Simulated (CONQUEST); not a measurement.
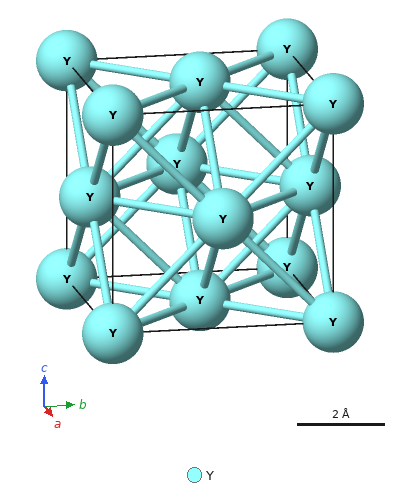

*The structure as given in the input (ball-and-stick view of the cell 2 times as large as that of the calculation, set on its symmetry axes, seen slightly off an axis).*

Run report: Y, band-structure run

System: Y (Fm-3m, 2 atoms in the cell).
Method: Kohn-Sham DFT of a periodic cell, BP86, PseudoDojo NC PBE, no spin polarisation (CONQUEST 1.3).

The structure derives from a Materials Project entry. It belongs to a series of runs on one base structure; here: volume scaled by 1.08.

Input file
```
IO.Title Y
IO.Coordinates coords.dat
IO.FractionalAtomicCoords F
IO.Iprint 2
IO.Iprint_init 1
General.NumberOfSpecies 1
General.PseudopotentialType hamann
General.FunctionalType -106132
General.DifferentFunctional T
AtomMove.TypeOfRun static
AtomMove.FullStress T
Grid.GridCutoff 120
DM.SolutionMethod diagon
Diag.MPMesh F
Diag.kT 0.00099223
minE.SCTolerance 1e-6
SC.MaxIters 100
minE.SelfConsistent F
General.LoadRho T
Diag.KspaceLines T
Diag.NumKptLines 9
Diag.NumKpts 6
IO.writeDOS T
%block ChemicalSpeciesLabel
1 88.910 Y
%endblock
%block Diag.KpointLines
0.000000 0.000000 0.000000
0.000000 0.500000 0.000000
0.000000 0.500000 0.000000
0.500000 0.500000 0.000000
0.500000 0.500000 0.000000
0.000000 0.000000 0.000000
0.000000 0.000000 0.000000
0.000000 0.000000 0.500000
0.000000 0.000000 0.500000
0.000000 0.500000 0.500000
0.000000 0.500000 0.500000
0.500000 0.500000 0.500000
0.500000 0.500000 0.500000
0.000000 0.000000 0.500000
0.000000 0.500000 0.000000
0.000000 0.500000 0.500000
0.500000 0.500000 0.000000
0.500000 0.500000 0.500000
%endblock
```

Run on 1 thread of AMD EPYC (Zen 5), 64 GiB of memory available, shared host.

Command:
```bash
Conquest (self-consistent run, then this one in the same folder)
```

What the program printed
```
Simulation cell dimensions:     6.9974 a0 x     6.9974 a0 x     9.8958 a0

      Atomic coordinates (a0)
         Atom         X         Y         Z  Species
            1    0.0000    0.0000    0.0000        1
            2    3.4987    3.4987    4.9479        1
    Using
        This calculation includes non-local pseudopotentials,
         with a maximum core radius of      8.94382930

    Job title: Y
    Job to be run: static calculation

    Ground state search:
      Support functions represented with PAO basis
      1:1 PAO to SF mapping
      Non-spin-polarised electrons
      Solving for the K matrix using diagonalisation
      Using Fermi-Dirac smearing

    Integration grid size:     36 x   36 x   60

    Integration grid spacing:  0.194 a0 x 0.194 a0 x 0.165 a0

    Number of species:  1
    --------------------------------------------------------
    |   #  mass (au)  Charge (e)  SF Rad (a0)  NSF  Label  |
    --------------------------------------------------------
    |   1     88.910      11.000        9.330   19  Y      |
    --------------------------------------------------------

    LibXC version:  6. 2. 2
    Using the GGA functional Becke 88
    Using the GGA functional Perdew 86

           radial cut-off to be used is taken to be max PAO cut-off radius for this species:    8.943829

           greatest ang. mom. for making density from PAOs:  2
    Minimum blocs/proc is     1215. Maximum blocs/proc is     1215
    set_atom_dens: In set_atomic_density, electrons :      22.000000000000
 matrix_size & matrix_size_padH =           38          38

    Screened ion int: energy:     -59.205464720227 Ha

          Harris-Foulkes Energy            :       -81.697433757939081 Ha
          GroundState Energy (E-(1/2)TS)   :       -81.697718673644530 Ha
          Free Energy (E-TS)               :       -81.698003589349980 Ha
          DFT Total Energy                 :       -81.685940236726026 Ha
          Total number of electrons        :        22.000102314473715
      | Number of electrons      =        22.000102
      |* band energy as 2Tr[K.H] =       -21.012054231954529 Ha
      |  screened ion-ion energy =       -59.205464720227390 Ha
      |  Ha correction           =         0.459309165643319 Ha
      |  XC correction           =        -1.939223971400481 Ha
      | GS Energy as E-(1/2)TS   =       -81.697718673644530 Ha
      | Free Energy as E-TS      =       -81.698003589349980 Ha
      |* Harris-Foulkes energy   =       -81.697433757939081 Ha
      |* DFT total energy        =       -81.685940236726026 Ha
      |  estimated accuracy      =        -0.011493521213055 Ha
    get_E_and_F: Change in energy during last step of electronic optimisation:  0.00000E+00

    BIBLIOGRAPHY: Please consider citing the following references in the conquest.bib file

    CONQUEST:         Bowler2002pt, Miyazaki2004, Nakata2020
    Basis:            Bowler2019
    DM:               Bowler:2006xr
    Pseudopotentials: Hamann2013, Bowler2019
    XC references from LibXC:

    Warnings written to file Conquest_warnings; please check
```

Summary

| quantity | value |
| --- | --- |
| outcome | converged |
| space group (tolerance 0.01 Å) | Fm-3m (225) |
| electrons treated | 22 |
| Fermi energy of the self-consistent step | −5.350 eV |
| gap on the band path | 0.00 eV |
| wall time | 3.6 s |
| peak memory | 0.43 GiB |

Further notes kept with the run: read_and_write: Functional in input file differs to pseudopotential but proceeding: -106132 101. Points of doubt noted for this run: potential of other functional.
